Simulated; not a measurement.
# What a change does: single-point calculation on Al₃SiNO

System: Al₃SiNO (P1, 12 atoms in the cell).
Method of the first run: DFT PBE, scalar-relativistic, plane waves, PAW, spin-polarised.

The structure was made by a generator, so it may or may not be a known phase. Text and figures count atoms from 1; the logs count them from 0 in places.

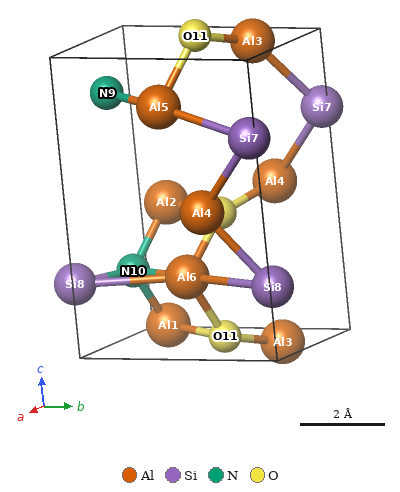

Figure 1. The structure (ball-and-stick view of the cell of the calculation, seen slightly off an axis; atoms are numbered from 1 in the order of the input). An atom can appear more than once, as a periodic image.

## Input, the first run
```yaml
crystal:
  lattice:
    - [4.4040780613, 0.0, 0.0]
    - [0.3203711613, 5.2760236475, 0.0]
    - [1.8208441399, 0.5628324729, 7.602880373]
  atoms:
    - { symbol: Al, position: [0.3352079683, 0.2097284517, 0.0426432993] }
    - { symbol: Al, position: [0.176866382, 0.2004555729, 0.4338037673] }
    - { symbol: Al, position: [0.1661433475, 0.7149009625, 0.9734576513] }
    - { symbol: Al, position: [0.9573270695, 0.6765666757, 0.4857949955] }
    - { symbol: Al, position: [0.8126855433, 0.4540147705, 0.8193715242] }
    - { symbol: Al, position: [0.6887683932, 0.4652022675, 0.2415483206] }
    - { symbol: Si, position: [0.9568390064, 0.9532258646, 0.7352166657] }
    - { symbol: Si, position: [0.8798353442, 0.9678823235, 0.2339099612] }
    - { symbol: "N", position: [0.6409661206, 0.1325563966, 0.8456709588], spin: 1.0 }
    - { symbol: "N", position: [0.5206797576, 0.1302253451, 0.2424515313], spin: 1.0 }
    - { symbol: O, position: [0.5163862897, 0.5605286264, 0.0270184048], spin: 1.0 }
    - { symbol: O, position: [0.348294778, 0.5347127428, 0.4191129199], spin: 1.0 }
basis:
  ecutwfc: 420
kpoints:
  mp_grid: { grid: [4, 4, 2] }
hamiltonian:
  xc: pbe
scf:
  occupations: { method: gaussian, width: 0.1 }
  lower_state_search: "off"
output:
  forces: true
  stress: true
  eigenvalues: true
  populations: true
magnetization:
  spin_polarized: true
```

Command:
```bash
dft run input.yaml --threads 1 --pin off --max-ram 2560MiB --backend cpu --events-out ev --progress --plain --runs-dir out
```

Hardware: 1 thread of Arm Neoverse V2, 24 GiB of memory available, shared host.

## Output, shortened to warnings, some set-up lines, iterations and results (the first run)
```
WARN: the starting moments were not kept: the SCF closed with an absolute magnetisation of 6.5e-6 μB, where they sum to 4 μB in size (4 sites). That is at most 0.1 of that sum. Measured as dr2_m measures the in/out step, that magnetisation stands 2.8e-12 eV from none, at or under the dr2_threshold of 1.0e-7 eV: it is no larger than a step whose dr2_m would equal this threshold. The system may …
Basis set: ecut = 420 eV, 3463 PW (Γ), exchange–correlation on 60×72×108 points (8 copies of the dense FFT grid, shifted against one another)
Symmetry: 1 space group operations
k-points: 20 of 32 (time reversal used)
Initial density: superposition of atomic densities (chi_scale 0.1, normalization cell, long waves kept (reshape's long-wave potential 0.30 eV rms))
[...]
SCF iter   1: F=—  HF=-6405.607339 eV  |F-HF|=—  |Δ(HF+E_count)|=         —  Δρ=6.15e-2 (↑3.98e-2 ↓6.15e-2)  dr2=1.51e1  dr2_m=1.93e0  M=0.214 μB ∫|m|=0.927 μB  β_m=0.30  …
SCF iter   2: F=—  HF=-6403.756533 eV  |F-HF|=—  |Δ(HF+E_count)|=    1.85e0  Δρ=3.84e-2 (↑2.78e-2 ↓3.84e-2)  dr2=5.21e0  dr2_m=1.08e0  M=0.156 μB ∫|m|=0.740 μB  β_m=0.30  …
SCF iter   3: F=—  HF=-6402.992505 eV  |F-HF|=—  |Δ(HF+E_count)|=   7.64e-1  Δρ=2.43e-2 (↑2.43e-2 ↓2.16e-2)  dr2=1.26e0  dr2_m=6.13e-1  M=0.121 μB ∫|m|=0.602 μB  β_m=0.30  …
SCF iter   4: F=—  HF=-6402.817660 eV  |F-HF|=—  |Δ(HF+E_count)|=   1.75e-1  Δρ=1.52e-2 (↑1.50e-2 ↓1.52e-2)  dr2=1.68e-1  dr2_m=3.50e-1  M=0.083 μB ∫|m|=0.473 μB  β_m=0.30  …
SCF iter   5: F=—  HF=-6402.870590 eV  |F-HF|=—  |Δ(HF+E_count)|=   5.29e-2  Δρ=1.18e-2 (↑1.18e-2 ↓1.11e-2)  dr2=5.44e-2  dr2_m=2.02e-1  M=0.067 μB ∫|m|=0.378 μB  β_m=0.30  …
[... 8 lines ...]
SCF iter  14: F=—  HF=-6402.972755 eV  |F-HF|=—  |Δ(HF+E_count)|=   4.25e-7  Δρ=4.38e-6 (↑4.38e-6 ↓4.17e-6)  dr2=1.20e-7  dr2_m=8.05e-9  M=-0.000 μB ∫|m|=0.000 μB  β_m=0.88  …
SCF iter  15: F=-6402.972755 eV  HF=-6402.972755 eV  |F-HF|=2.25e-8  |Δ(HF+E_count)|=   1.14e-8  Δρ=2.62e-6 (↑2.48e-6 ↓2.62e-6)  dr2=3.90e-8  dr2_m=3.06e-9  M=-0.000 μB …
SCF iter  16: F=-6402.972755 eV  HF=-6402.972755 eV  |F-HF|=1.21e-9  |Δ(HF+E_count)|=   1.82e-9  Δρ=5.06e-7 (↑3.50e-7 ↓5.06e-7)  dr2=3.31e-9  dr2_m=9.94e-11  M=-0.000 μB …
SCF iter  17: F=-6402.972755 eV  HF=-6402.972755 eV  |F-HF|=5.68e-10  |Δ(HF+E_count)|=  5.47e-10  Δρ=3.56e-7 (↑3.47e-7 ↓3.56e-7)  dr2=9.51e-10  dr2_m=7.85e-12  M=0.000 μB …
SCF 1 converged in 17 iterations: F = -6402.972755 eV  dr2 = 9.51e-10
SCF converged after 17 iterations
Magnetization: 0.0000 μB (24.0000 up, 24.0000 down)
Absolute magnetization: 0.0000 μB (∫|ρ↑−ρ↓|, with the PAW one-centre terms)
Spin contamination: 0.0000 ħ² per cell (⟨S²⟩ above its minimum at these occupations)
Per-site moments (μB) at R_I (Å): [(-2.7446205809597124e-8, 0.7649385762833595), (-3.771878624666977e-8, 0.7883256516658298), (1.4891814262776517e-9, 0.7505794071874288), (1.0643634188685853e-8, 0.7485187964951198), (-5.2807217217938153e-8, 0.7744453318565006), (-6.8183198207766325e-9, …
Free energy (F): -6402.972755 eV
Harris-Foulkes:  -6402.972755 eV  (|F-HF|=5.68e-10)
Internal energy: -6402.963679 eV  (E = F + TS)
E sigma→0 (E₀):  -6402.968217 eV
Entropy (-TS):   -0.009076 eV (-0.756 meV/atom)
Fermi energy:    7.106586 eV
--- Per-component energies (eV) ---
  E_band       = -6.359397
  E_kinetic    = 845.135405
  E_local      = -1827.107580  (includes V_loc(G=0)·N_el)
  E_nonlocal   = 298.567800
  E_hartree    = 713.288492
  E_xc         = -619.415796
  E_vxc        = -612.156239  (∫ρ·V_xc dr)
  E_paw        = -4401.095034  (= ΣΔE_a)
  E_vpaw       = -137.381234  (= ΣTr[D̂ρ^β])
  E_aug_tail   = 0.005143  (compensation charges beyond the density's cutoff)
  E_ewald      = -1412.342108
  E_smearing   = -0.009076  (= −TS)
  E_closure    = -0.000000  (closes the sum)
  Σ components = -6402.972755   (vs F -6402.972755, Δ=0.00e0)
--- Forces (eV/Å), atoms counted from 1 ---
  atom   1  Al    -0.01028069    -0.17827708     0.12664229
  atom   2  Al    -0.08348885     0.32517346    -0.09978048
  atom   3  Al    -0.20966857     0.15911002     0.32140229
  atom   4  Al     0.09181614    -0.25940030    -0.09436237
  atom   5  Al     0.39561364    -0.18610481     0.05993526
  atom   6  Al    -0.00558959     0.21843071     0.00452232
  atom   7  Si    -0.03284355     0.21716101    -0.05418638
  atom   8  Si     0.05331875    -0.15192830    -0.10468229
  atom   9  N     -0.03669744     0.11931864    -0.06327446
  atom  10  N     -0.07491875     0.01962056     0.08030567
  atom  11  O     -0.03387372    -0.20044854    -0.30520393
  atom  12  O     -0.05338243    -0.08266149     0.12868016
  max |Σ_I F_I| component: 6.11e-6 eV/Å
--- Stress (GPa, compression-positive) ---
        4.687763       1.651926       0.630717
        1.651901       1.218036      -0.326487
        0.630744      -0.326489      -1.500005
  P = ⅓ Tr σ = 1.4686 GPa (14.686 kbar)
[...]
```

The input of the second run differs as follows (lines with − go, lines with + come):
```diff
-    - { symbol: "N", position: [0.6409661206, 0.1325563966, 0.8456709588], spin: 1.0 }
-    - { symbol: "N", position: [0.5206797576, 0.1302253451, 0.2424515313], spin: 1.0 }
-    - { symbol: O, position: [0.5163862897, 0.5605286264, 0.0270184048], spin: 1.0 }
-    - { symbol: O, position: [0.348294778, 0.5347127428, 0.4191129199], spin: 1.0 }
+    - { symbol: "N", position: [0.6409661206, 0.1325563966, 0.8456709588] }
+    - { symbol: "N", position: [0.5206797576, 0.1302253451, 0.2424515313] }
+    - { symbol: O, position: [0.5163862897, 0.5605286264, 0.0270184048] }
+    - { symbol: O, position: [0.348294778, 0.5347127428, 0.4191129199] }
-  populations: true
-magnetization:
-  spin_polarized: true
```

Predict how the results change.

The energy is the same within 0.01 meV per atom. The SCF takes 7 iterations against 17. On the same kind of shared host the second run took about 0.23 times as long. The two runs start from different initial densities, which also moves the count.

## Output, shortened to warnings, some set-up lines, iterations and results (the second run)
```
Basis set: ecut = 420 eV, 3463 PW (Γ), exchange–correlation on 60×72×108 points (8 copies of the dense FFT grid, shifted against one another)
Symmetry: 1 space group operations
k-points: 20 of 32 (time reversal used)
Initial density: superposition of atomic densities (neutral atoms: chi_scale 0, normalization atom), corrected by the library's trained network
[...]
SCF iter   1: F=—  HF=-6402.985313 eV  |F-HF|=—  |Δ(HF+E_count)|=         —  Δρ=4.99e-3  dr2=8.39e-2  ethr=1.77e-3  ⟨swp⟩=7.3  Hψ=3797  notcnv=0  defer=15
SCF iter   2: F=—  HF=-6402.974859 eV  |F-HF|=—  |Δ(HF+E_count)|=   1.05e-2  Δρ=2.62e-3  dr2=1.97e-2  ethr=1.75e-4  ⟨swp⟩=1.0  Hψ=880  notcnv=0  defer=20
SCF iter   3: F=—  HF=-6402.972514 eV  |F-HF|=—  |Δ(HF+E_count)|=   2.34e-3  Δρ=5.41e-4  dr2=6.85e-4  ethr=4.10e-5  ⟨swp⟩=2.9  Hψ=991  notcnv=0
SCF iter   4: F=—  HF=-6402.972610 eV  |F-HF|=—  |Δ(HF+E_count)|=   9.55e-5  Δρ=1.86e-4  dr2=8.29e-5  ethr=1.43e-6  ⟨swp⟩=2.5  Hψ=1028  notcnv=0
SCF iter   5: F=—  HF=-6402.972745 eV  |F-HF|=—  |Δ(HF+E_count)|=   1.36e-4  Δρ=6.60e-5  dr2=1.07e-5  ethr=1.73e-7  ⟨swp⟩=2.0  Hψ=1068  notcnv=0
SCF iter   6: F=—  HF=-6402.972754 eV  |F-HF|=—  |Δ(HF+E_count)|=   8.76e-6  Δρ=2.20e-5  dr2=1.20e-6  ethr=2.23e-8  ⟨swp⟩=2.0  Hψ=1084  notcnv=0
SCF iter   7: F=-6402.972755 eV  HF=-6402.972755 eV  |F-HF|=3.62e-8  |Δ(HF+E_count)|=   1.15e-6  Δρ=5.50e-6  dr2=6.58e-8  ethr=2.08e-10  ⟨swp⟩=8.2  Hψ=3490  notcnv=0
SCF 1 converged in 7 iterations: F = -6402.972755 eV  dr2 = 6.58e-8
SCF converged after 7 iterations
Free energy (F): -6402.972755 eV
Harris-Foulkes:  -6402.972755 eV  (|F-HF|=3.62e-8)
Internal energy: -6402.963679 eV  (E = F + TS)
E sigma→0 (E₀):  -6402.968217 eV
Entropy (-TS):   -0.009076 eV (-0.756 meV/atom)
Fermi energy:    7.106545 eV
--- Per-component energies (eV) ---
  E_band       = -6.361255
  E_kinetic    = 845.135908
  E_local      = -1827.109717  (includes V_loc(G=0)·N_el)
  E_nonlocal   = 298.568322
  E_hartree    = 713.289905
  E_xc         = -619.415850
  E_vxc        = -612.156295  (∫ρ·V_xc dr)
  E_paw        = -4401.095284  (= ΣΔE_a)
  E_vpaw       = -137.381435  (= ΣTr[D̂ρ^β])
  E_aug_tail   = 0.005143  (compensation charges beyond the density's cutoff)
  E_ewald      = -1412.342108
  E_smearing   = -0.009076  (= −TS)
  E_closure    = 0.000000  (closes the sum)
  Σ components = -6402.972755   (vs F -6402.972755, Δ=0.00e0)
--- Forces (eV/Å), atoms counted from 1 ---
  atom   1  Al    -0.01030636    -0.17826482     0.12672524
  atom   2  Al    -0.08347804     0.32520596    -0.09982393
  atom   3  Al    -0.20965081     0.15911623     0.32141134
  atom   4  Al     0.09188221    -0.25944424    -0.09437473
  atom   5  Al     0.39563686    -0.18605894     0.05992865
  atom   6  Al    -0.00561629     0.21840133     0.00456084
  atom   7  Si    -0.03283237     0.21713571    -0.05420335
  atom   8  Si     0.05327678    -0.15186382    -0.10469294
  atom   9  N     -0.03668040     0.11931438    -0.06327734
  atom  10  N     -0.07486713     0.01961194     0.08027956
  atom  11  O     -0.03387385    -0.20043166    -0.30521256
  atom  12  O     -0.05340013    -0.08265884     0.12866357
  max |Σ_I F_I| component: 9.05e-5 eV/Å
--- Stress (GPa, compression-positive) ---
        4.687638       1.651937       0.630721
        1.651913       1.217901      -0.326451
        0.630747      -0.326453      -1.499979
  P = ⅓ Tr σ = 1.4685 GPa (14.685 kbar)
```

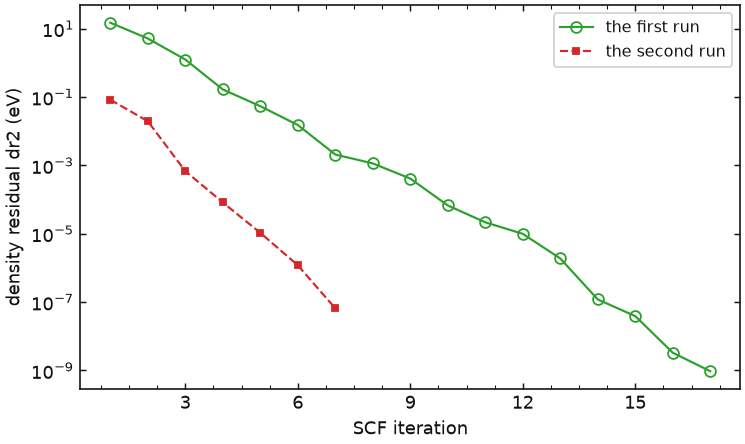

Figure 2. Convergence of the two runs: density residual dr2 against the SCF iteration. The first run takes 17 iterations in all, and the second run takes 7.

## The two runs side by side

| quantity | the first run | the second run |
| --- | --- | --- |
| outcome | converged | converged |
| free energy per atom (eV) | −533.5811 | −533.5811 |
| energy per atom, smearing taken to zero (eV) | −533.5807 | −533.5807 |
| gap on the mesh (eV) | 0.00 | 0.00 |
| net moment of the cell (μB) | 0.00 | – |
| absolute moment of the cell (μB) | 0.00 | – |
| pressure (GPa) | 1.47 | 1.47 |
| largest force (eV/Å) | 0.441 | 0.441 |
| SCF iterations | 17 | 7 |
| irreducible k-points | 20 | 20 |
| plane waves at Γ | 3463 | 3463 |
| wall time (shared host) | 39 s | 9 s |

For the first run: Warnings: some starting moments were not kept.
